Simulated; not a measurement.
# Monte Carlo simulation of the spins in MnTlF₃

MnTlF₃ in the monoclinic space group Cm, with a = 5.991 Å, b = 5.990 Å, c = 4.234 Å and β = 90.0°. Classical Heisenberg spins (768 of them), simulated by Monte Carlo with exchange couplings computed with PBEsol with a Hubbard term (U − J = 4.0 eV on Mn, a chosen value on which the result depends).

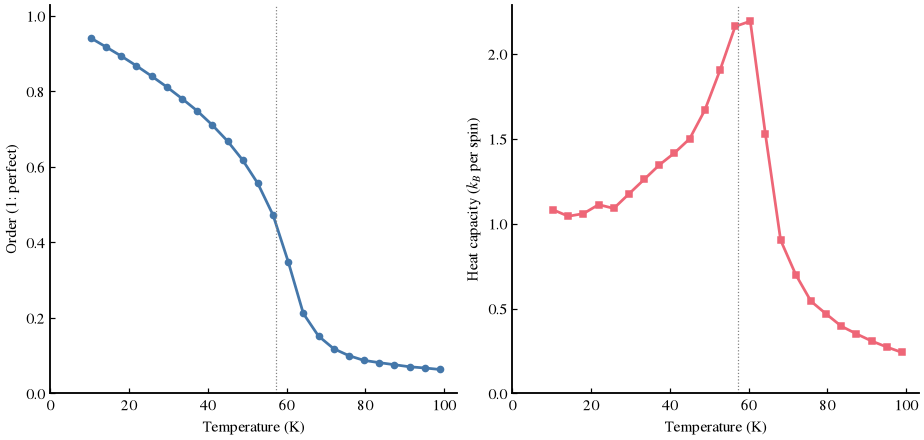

The heat capacity peaks near 57 K, where the antiferromagnetic order breaks down; the grid of temperatures makes this uncertain by some 4 K. Mean-field theory with the same couplings puts the transition at 85 K, about 50 % higher, because it leaves out the fluctuations of neighbouring spins. Couplings and temperature belong to the order that was computed; the real material may order differently. Above the peak a little order remains because the simulated piece of crystal is finite, and the scatter of the points is statistical. Towards low temperature the heat capacity tends to one k_B per spin, not to zero: the spins are classical vectors.

The structure is taken as given: this run doesn't tell whether it is the form that the compound takes at room conditions.

Cost of the run (SCF, exchange couplings and bands, from a saved state, PBEsol+U, spin-polarised, MnTlF3, 10 atoms, k-mesh 3×6×6, cutoff 420 eV): 3.2 min of wall time on 4 threads of AMD EPYC 9R14 (Zen 4), shared host. The earlier runs whose files it reads are not counted.
